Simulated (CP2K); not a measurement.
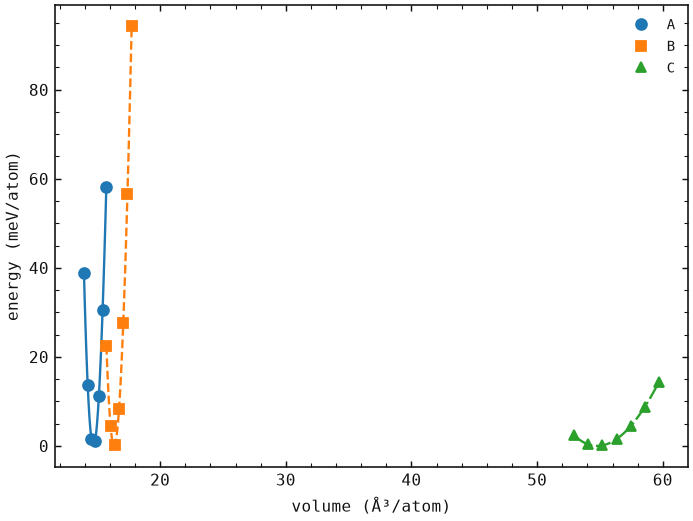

Plotted: energy against volume, with one curve for each element, for Sr, Tc and W (all in space group Fm-3m (No. 225)). The labels are replaced by letters.

How it was computed, with CP2K 2026.2: DFT in Gaussian orbitals with a plane-wave density, no spin polarisation; energies at scaled volumes of the given cell, shape and fractions fixed, counted from the fit's minimum, third-order Birch-Murnaghan fit. Level: PBE.

- occupations: Fermi–Dirac
- smearing width: 0.05 eV
- potentials: GTH PBE with UZH TZVP basis

Question: Which letter stands for which compound?

Answer: A: Tc; B: W; C: Sr.

Time and hardware: 3 timed runs behind this (PBE equation of state) took 90 s to 13 min of wall time each, on one thread of Arm Neoverse V1 or Intel Xeon Platinum 8488C (Sapphire Rapids). The hosts were shared with other jobs.
